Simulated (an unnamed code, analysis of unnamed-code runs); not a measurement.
# A hop of H in Mg2TiO4 (Imma): barrier against cell size

Aim: the barrier of one jump in Mg2TiO4 (Imma) (H turning about O, charge +1) in cells of several sizes and samplings, and what each costs. The smallest model is a cell of 56 host atoms with 1 H put in.

Method: plane-wave PAW DFT, PBEsol; nudged elastic band between two relaxed defect structures at fixed charge in a uniform background, in the unnamed code.

### 1. The starting structure

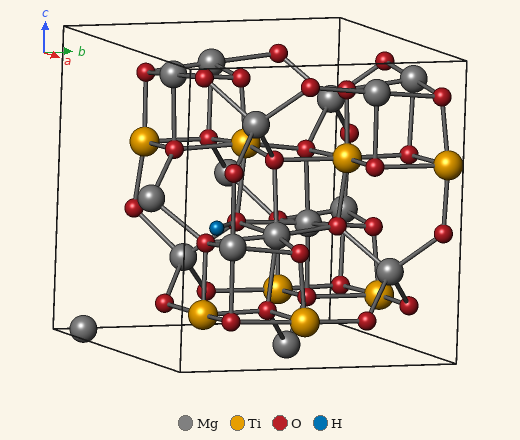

Start, viewed slightly off an axis; magnesium grey, titanium orange, oxygen red, hydrogen blue. Bonds to atoms that aren't drawn are left out.

The cell holds 57 atoms: 16 Mg, 8 Ti, 32 O and 1 H. Cell: a = 8.408 Å, b = 8.408 Å, c = 8.478 Å, α = 90.0°, β = 90.0°, γ = 89.7°. It derives from Mg2TiO4 (space group Imma). Nearest the centre at fractional (0.550, 0.550, 0.355): O36 at 1.00 Å, Ti24 at 1.49 Å, H57 at 1.65 Å, Mg12 at 1.95 Å, O28 at 1.96 Å, O32 at 2.00 Å, Mg8 at 2.06 Å, O40 at 2.40 Å. The cell carries charge +1.

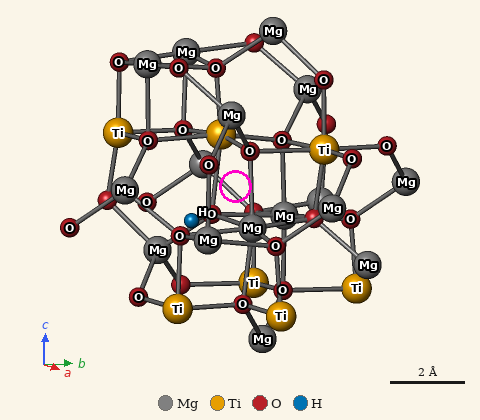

The atoms within 5 Å of the centre. A ring marks the middle of the ideal hop wherever no atom is near it.

The cell's shortest repeat is 8.4 Å.

### 2. The band in the smallest cell

In each cell both ends are relaxed first and a climbing-image band joins them. Strain fields of neighbouring copies, and their charges if any, can act otherwise on the top of the path than on its ends, so the barrier may drift with size.

qp1_c56k1.neb/input.yaml

```yaml
crystal:
  lattice:
    - [5.93160459, 5.95895137, 0.0]
    - [-5.93160459, 5.95895137, 0.0]
    - [0.0, 0.0, 8.47824758]
  atoms:
    - { symbol: Mg, position: [0.35495038, 0.37104022, 0.12717301] }
    - { symbol: Mg, position: [0.37617389, 0.87570326, 0.63819263] }
    - { symbol: Mg, position: [0.87382169, 0.37660682, 0.63813406] }
    - { symbol: Mg, position: [0.87479255, 0.87951987, 0.13888109] }
    - { symbol: Mg, position: [0.24719496, -0.00292816, 0.25216259] }
    - { symbol: Mg, position: [0.24454881, 0.50018772, 0.75013354] }
    - { symbol: Mg, position: [0.74793564, 0.0005404, 0.75376806] }
    - { symbol: Mg, position: [0.77013257, 0.51338361, 0.25368604] }
    - { symbol: Mg, position: [-0.00358321, 0.25078923, 0.25369223] }
    - { symbol: Mg, position: [-0.00059205, 0.75200919, 0.75098155] }
    - { symbol: Mg, position: [0.49646041, 0.24614325, 0.75375921] }
    - { symbol: Mg, position: [0.50143718, 0.75066866, 0.24935195] }
    - { symbol: Mg, position: [0.12424588, 0.12544336, 0.8637205] }
    - { symbol: Mg, position: [0.12981904, 0.62746744, 0.36616073] }
    - { symbol: Mg, position: [0.62586114, 0.12150786, 0.36658094] }
    - { symbol: Mg, position: [0.62879679, 0.62844961, 0.87034933] }
    - { symbol: Ti, position: [0.26255382, 0.25917795, 0.497999] }
    - { symbol: Ti, position: [0.26292427, 0.76020628, -0.00308867] }
    - { symbol: Ti, position: [0.76144534, 0.26074718, -0.00246136] }
    - { symbol: Ti, position: [0.76268601, 0.76246368, 0.50095552] }
    - { symbol: Ti, position: [0.00994178, 0.0143638, 0.50576617] }
    - { symbol: Ti, position: [0.00619456, 0.51664129, 0.00114302] }
    - { symbol: Ti, position: [0.50687073, 0.01440312, 0.00632047] }
    - { symbol: Ti, position: [0.51049954, 0.51040684, 0.52097435] }
    - { symbol: O, position: [0.01042793, 0.23923051, 0.5008066] }
    - { symbol: O, position: [0.0086072, 0.74008203, 0.99937178] }
    - { symbol: O, position: [0.50571572, 0.23898409, 0.99981501] }
    - { symbol: O, position: [0.5062072, 0.73154449, 0.49437031] }
    - { symbol: O, position: [0.2367828, 0.01222393, 0.50079787] }
    - { symbol: O, position: [0.23439764, 0.51463798, 0.99317753] }
    - { symbol: O, position: [0.73611843, 0.01744915, 1.00293077] }
    - { symbol: O, position: [0.73545702, 0.51176276, 0.4976855] }
    - { symbol: O, position: [0.00374089, 0.008636, 0.27903256] }
    - { symbol: O, position: [0.00405145, 0.50824948, 0.77557191] }
    - { symbol: O, position: [0.50660853, 0.00586873, 0.77810923] }
    - { symbol: O, position: [0.51271041, 0.48610458, 0.26299311] }
    - { symbol: O, position: [0.23939346, 0.24005344, 0.27588803] }
    - { symbol: O, position: [0.24175624, 0.74270986, 0.77293952] }
    - { symbol: O, position: [0.73876206, 0.24627421, 0.7766311] }
    - { symbol: O, position: [0.74043931, 0.7457802, 0.27434152] }
    - { symbol: O, position: [0.25554612, 0.25851212, 0.72591391] }
    - { symbol: O, position: [0.2604169, 0.75352996, 0.22516516] }
    - { symbol: O, position: [0.74478055, 0.26962853, 0.23166438] }
    - { symbol: O, position: [0.75402714, 0.75681648, 0.7254915] }
    - { symbol: O, position: [0.26787017, 0.48828848, 0.50214152] }
    - { symbol: O, position: [0.2601989, 0.98782088, 0.00392971] }
    - { symbol: O, position: [0.76504462, 0.49107358, 0.00636496] }
    - { symbol: O, position: [0.75987498, 0.98757848, 0.5059652] }
    - { symbol: O, position: [0.49368516, 0.49312111, 0.7340763] }
    - { symbol: O, position: [0.49062745, 0.99234433, 0.22962186] }
    - { symbol: O, position: [1.00180631, 0.49207917, 0.22818804] }
    - { symbol: O, position: [0.98932114, 0.9930509, 0.72921515] }
    - { symbol: O, position: [0.48922438, 0.26268712, 0.50488534] }
    - { symbol: O, position: [0.48780168, 0.76180679, 0.00417082] }
    - { symbol: O, position: [0.98406401, 0.25911472, 0.0059868] }
    - { symbol: O, position: [0.98631184, 0.76024235, 0.50316437] }
    - { symbol: H, position: [0.5783182, 0.3849037, 0.25393051] }
total_charge: 1
basis:
  ecutwfc: 420
  xc_grid: 2
hamiltonian:
  xc: pbesol
kpoints:
  mp_grid: { grid: [1, 1, 1] }
scf:
  occupations: { method: fixed }
  max_iter: 150
output:
  forces: true
neb:
  images: 3
  f_tol: 0.04
  climbing: true
  initial_path: idpp
  max_iterations: 45
  order_check: false
  final_atoms:
    - { symbol: Mg, position: [0.36795228, 0.35788255, 0.12714934] }
    - { symbol: Mg, position: [0.37360081, 0.876833, 0.63812022] }
[... 5 atom lines left out ...]
    - { symbol: Mg, position: [0.74770195, 0.50449477, 0.24934498] }
[... 3 atom lines left out ...]
    - { symbol: Mg, position: [0.51036813, 0.77320153, 0.2536519] }
[... 7 atom lines left out ...]
    - { symbol: Ti, position: [0.75934777, 0.7657191, 0.50097805] }
[... 3 atom lines left out ...]
    - { symbol: Ti, position: [0.50740383, 0.51340318, 0.52089317] }
[... 3 atom lines left out ...]
    - { symbol: O, position: [0.50874703, 0.73844452, 0.49766091] }
[... 3 atom lines left out ...]
    - { symbol: O, position: [0.72852125, 0.5091942, 0.49435098] }
[... 3 atom lines left out ...]
    - { symbol: O, position: [0.48308397, 0.5156733, 0.26298172] }
[... 3 atom lines left out ...]
    - { symbol: O, position: [0.7427634, 0.74347497, 0.27432922] }
[... 4 atom lines left out ...]
    - { symbol: O, position: [0.25963744, 0.49226314, 0.50491277] }
[... 7 atom lines left out ...]
    - { symbol: O, position: [0.48525073, 0.27092119, 0.50214395] }
[... 3 atom lines left out ...]
    - { symbol: H, position: [0.38192811, 0.58132898, 0.25393231] }
```

The run is started by

```
dft run input.yaml --threads 32 --pin off --max-ram 84787MiB --backend cuda --events-out ev --progress --plain --runs-dir out --max-vram 78GiB
```

Numbers of over 12 decimals in the logs are rounded to 6 here.

What it wrote:

```text
[... repeated set-up lines and file paths are left out, and long positions are rounded to six places ...]
Warning: neb: disabling space-group detection — the band's intermediate images generally break the endpoint symmetry, so no spatial operation reduces the k-mesh or symmetrises the density, except that a semilocal band can use its path's symmetry ahead of [...]
Engine: dft, aarch64-unknown-linux-gnu
Pseudopotentials: kind: paw
Pseudopotential: Mg, paw, valence charge 10, recommended cutoff 420 eV (normal), Mg.paw
Pseudopotential: Ti, paw, valence charge 12, recommended cutoff 420 eV (normal), Ti.paw
Pseudopotential: O, paw, valence charge 6, recommended cutoff 420 eV (normal), O.paw
Pseudopotential: H, paw, valence charge 1, recommended cutoff 420 eV (normal), H.paw
Functional definition: PBEsol
  exchange = pbesol_x
  correlation = pbesol_c
parallel-image band execution: 3 concurrent image workers
NEB image 0
[...]
Crystal: 57 atoms, lattice volume = 599.347 Å³
Basis set: ecut = 420 eV, 11701 PW (Γ), exchange–correlation on 120×120×120 points (8 copies of the dense FFT grid, shifted against one another)
Bands: 281, of which v1, the nominal top of the filled ones, is band 224 counted from 1 (223 counted from 0)
Symmetry: 1 space group operations
k-points: 1
Non-local potential: Mg, projectors of the file, l = 0: 3, l = 1: 2, l = 2: 1
Non-local potential: Ti, projectors of the file, l = 0: 3, l = 1: 2, l = 2: 3, l = 3: 1
Non-local potential: O, projectors of the file, l = 0: 2, l = 1: 2, l = 2: 1
Non-local potential: H, projectors of the file, l = 0: 2, l = 1: 1
PAW form: soft (Blöchl's): semilocal exchange-correlation on the pseudo side does not see the compensation charge
PAW frozen core: Mg, regenerated for the run's functional, and the local potential with it (the file was generated under x = pbe(κ = 0.804, μ = 0.219515), c = pbe(β = 0.066725))
PAW frozen core: Ti, regenerated for the run's functional, and the local potential with it (the file was generated under x = pbe(κ = 0.804, μ = 0.219515), c = pbe(β = 0.066725))
PAW frozen core: O, regenerated for the run's functional, and the local potential with it (the file was generated under x = pbe(κ = 0.804, μ = 0.219515), c = pbe(β = 0.066725))
PAW one-centre angular grid: Mg, 110 points (default); XC on 64 Gauss nodes
PAW one-centre angular grid: Ti, 590 points (default); XC on 64 Gauss nodes
PAW one-centre angular grid: O, 110 points (default); XC on 64 Gauss nodes
PAW one-centre angular grid: H, 110 points (default); XC on 64 Gauss nodes
Initial density: superposition of atomic densities (neutral atoms scaled as one to the charged cell's electrons: chi_scale 0, normalization atom), corrected by the library's trained network
Initial wavefunctions: pseudopotential atomic-orbital guess
[...]
SCF iter  11: F=-68437.290116 eV  HF=-68437.290116 eV  |F-HF|=1.21e-8  |Δ(HF+E_count)|=   5.36e-8  Δρ=2.81e-6  dr2=5.15e-8  ethr=2.23e-11  ⟨swp⟩=4.0  Hψ=875  notcnv=0
SCF 1 converged in 11 iterations: F = -68437.290116 eV  dr2 = 5.15e-8
[...]
SCF 2 converged in 11 iterations: F = -68437.290105 eV  dr2 = 5.11e-8
[...]
SCF 4 converged in 11 iterations: F = -68435.989440 eV  dr2 = 7.65e-8
[...]
SCF 6 converged in 10 iterations: F = -68436.974351 eV  dr2 = 2.75e-8
[...]
SCF 8 converged in 10 iterations: F = -68436.974092 eV  dr2 = 2.75e-8
[...]
SCF 10 converged in 10 iterations: F = -68436.985717 eV  dr2 = 3.84e-8
[...]
SCF 12 converged in 9 iterations: F = -68437.182632 eV  dr2 = 1.68e-8
[...]
SCF 14 converged in 9 iterations: F = -68437.182744 eV  dr2 = 1.68e-8
[...]
SCF 26 converged in 6 iterations: F = -68437.192896 eV  dr2 = 6.62e-8
[...]
SCF 28 converged in 7 iterations: F = -68437.026332 eV  dr2 = 3.34e-8
[...]
SCF 30 converged in 7 iterations: F = -68437.193403 eV  dr2 = 2.03e-8
[...]
SCF 32 converged in 7 iterations: F = -68437.193426 eV  dr2 = 1.91e-8
[...]
- [0.0, 0.0, 8.47824758]
  atoms:
    - { symbol: Mg, position: [0.363634, 0.366652, 0.105220] }
    - { symbol: Mg, position: [0.373888, 0.878524, 0.638390] }
    - { symbol: Mg, position: [0.875513, 0.376899, 0.638391] }
    - { symbol: Mg, position: [0.874755, 0.877776, 0.143233] }
    - { symbol: Mg, position: [0.251268, 0.005141, 0.249340] }
    - { symbol: Mg, position: [0.241528, 0.504033, 0.752421] }
    - { symbol: Mg, position: [0.749931, 0.001208, 0.748964] }
    - { symbol: Mg, position: [0.748851, 0.496861, 0.253382] }
[...]
- { symbol: Mg, position: [0.123745, 0.126768, 0.861217] }
    - { symbol: Mg, position: [0.127943, 0.626753, 0.362955] }
    - { symbol: Mg, position: [0.623720, 0.130976, 0.362957] }
    - { symbol: Mg, position: [0.632481, 0.635503, 0.873757] }
    - { symbol: Ti, position: [0.259225, 0.262283, 0.501224] }
    - { symbol: Ti, position: [0.256403, 0.766170, -0.002159] }
    - { symbol: Ti, position: [0.763141, 0.259432, -0.002160] }
    - { symbol: Ti, position: [0.762655, 0.765705, 0.495277] }
    - { symbol: Ti, position: [0.011364, 0.014346, 0.501332] }
    - { symbol: Ti, position: [0.003558, 0.517367, 0.003757] }
    - { symbol: Ti, position: [0.514353, 0.006572, 0.003757] }
    - { symbol: Ti, position: [0.514211, 0.517207, 0.536257] }
    - { symbol: O, position: [0.015904, 0.242846, 0.498634] }
    - { symbol: O, position: [0.007251, 0.742711, 0.998414] }
    - { symbol: O, position: [0.514470, 0.233909, 0.994215] }
    - { symbol: O, position: [0.507623, 0.736408, 0.499442] }
    - { symbol: O, position: [0.239831, 0.018913, 0.498634] }
    - { symbol: O, position: [0.230890, 0.517490, 0.994216] }
    - { symbol: O, position: [0.739692, 0.010272, 0.998413] }
    - { symbol: O, position: [0.733396, 0.510634, 0.499445] }
[...]
- { symbol: O, position: [0.490534, 0.272816, 0.504671] }
    - { symbol: O, position: [0.485136, 0.763878, 0.005360] }
    - { symbol: O, position: [0.988863, 0.263533, 0.001904] }
    - { symbol: O, position: [0.987176, 0.764601, 0.498749] }
    - { symbol: H, position: [0.425869, 0.428903, 0.321382] }
```

Wall time 6.8 s (1 × NVIDIA GB200 with 32 threads of Arm Neoverse V2, shared host); peak memory 1.4 GiB; 33 s of CPU time.

The column dr2 measures how far the density is from self-consistency, as an energy; F and HF (Harris–Foulkes) agree once it is small.

Images along the path:

| image | path (Å) | energy (eV) | H57: x, y, z (Å) |
| --- | --- | --- | --- |
| 0 | 0.000 | 0.0000 | 1.147, 5.740, 2.153 |
| 1 | 0.866 | 0.0967 | 0.752, 5.358, 2.695 |
| 2 | 1.731 | 0.2634 | -0.018, 5.094, 2.725 |
| 3 | 2.596 | 0.0967 | -0.787, 5.358, 2.695 |
| 4 | 3.461 | 0.0000 | -1.183, 5.740, 2.153 |

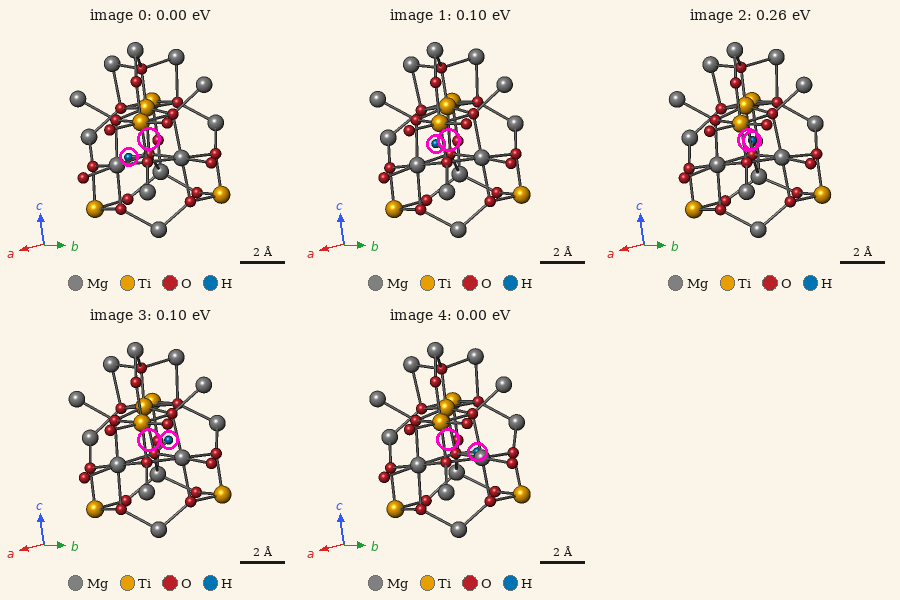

Images along the path; H57 is ringed. A ring with no atom in it marks the middle of the ideal hop. H lies hidden behind other atoms in this view.

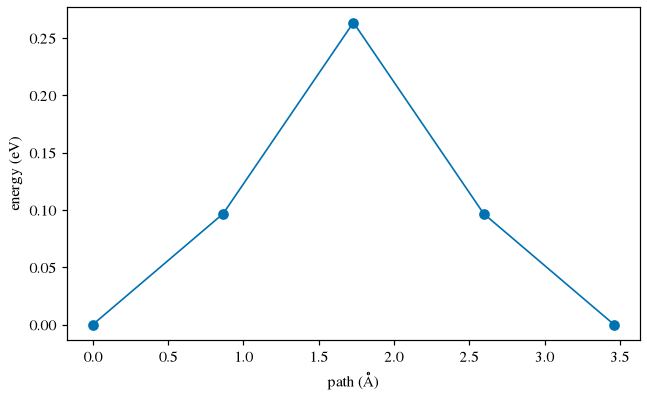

Energy along the path.

### 3. The series

The other cells are run alike, on 1 × NVIDIA GB200 with 32 threads of Arm Neoverse V2, shared host.

| host atoms | shortest repeat (Å) | k-points | forward (eV) | backward (eV) | hop length (Å) | iterations | time of the band | peak memory (GiB) |
| --- | --- | --- | --- | --- | --- | --- | --- | --- |
| 56 | 8.4 | the zone centre alone | 0.263 | 0.263 | 2.33 | 10 | 7 s | 1.4 |
| 56 | 8.4 | one point at (¼, ¼, ¼) | 0.252 | 0.252 | 2.31 | 7 | 7 s | 1.7 |
| 112 | 11.9 | one point at (¼, ¼, ¼) | 0.272 | 0.186 | 2.04 | 8 | 16 s | 2.6 |

Energies along each band (eV from the start):

| host atoms | k-points | energies |
| --- | --- | --- |
| 56 | the zone centre alone | 0.000, 0.097, 0.263, 0.097, 0.000 |
| 56 | one point at (¼, ¼, ¼) | 0.000, 0.099, 0.252, 0.098, 0.000 |
| 112 | one point at (¼, ¼, ¼) | 0.000, 0.144, 0.272, 0.203, 0.086 |

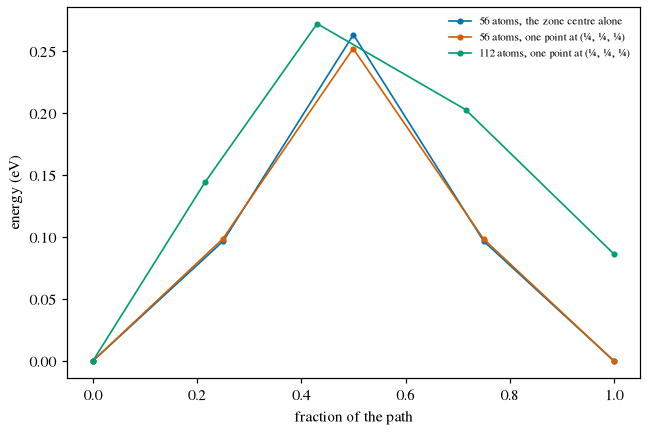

The bands, by cell.

### 4. Outcome

| Quantity | Value |
| --- | --- |
| barrier, 56 atoms, the zone centre alone | 0.263 eV |
| barrier, 56 atoms, one point at (¼, ¼, ¼) | 0.252 eV |
| barrier, 112 atoms, one point at (¼, ¼, ¼) | 0.272 eV |

What this shows: The largest cell gives a barrier of 0.27 eV and the first set-up 0.26 eV; over the series the values spread by 0.02 eV. The last two differ by 0.020 eV, but the values don't run one way, so that doesn't show that the series has settled. From 56 atoms on it stays within 0.05 eV of the last value, at 44 % of the last band's time. One k-point samples cells of unlike shape differently, so the spread mixes size with sampling. The hop length changes between cells, so the ends did not relax into the same structures everywhere. No image-charge correction is applied. The order of the top as a saddle was not checked for all atoms, so a bent path could be lower. What this leaves open: one k-point off the zone centre stands for the whole zone.

[Logs are printed without paths, hosts, clocks, repeated set-up lines and the standing remarks that a program may print on its own settings, such as how far it seeks lower states.]

[Hosts, paths, dates, database ids (printed as entryN), source tags and the programs' standing remarks are cut or masked in the printed files.]
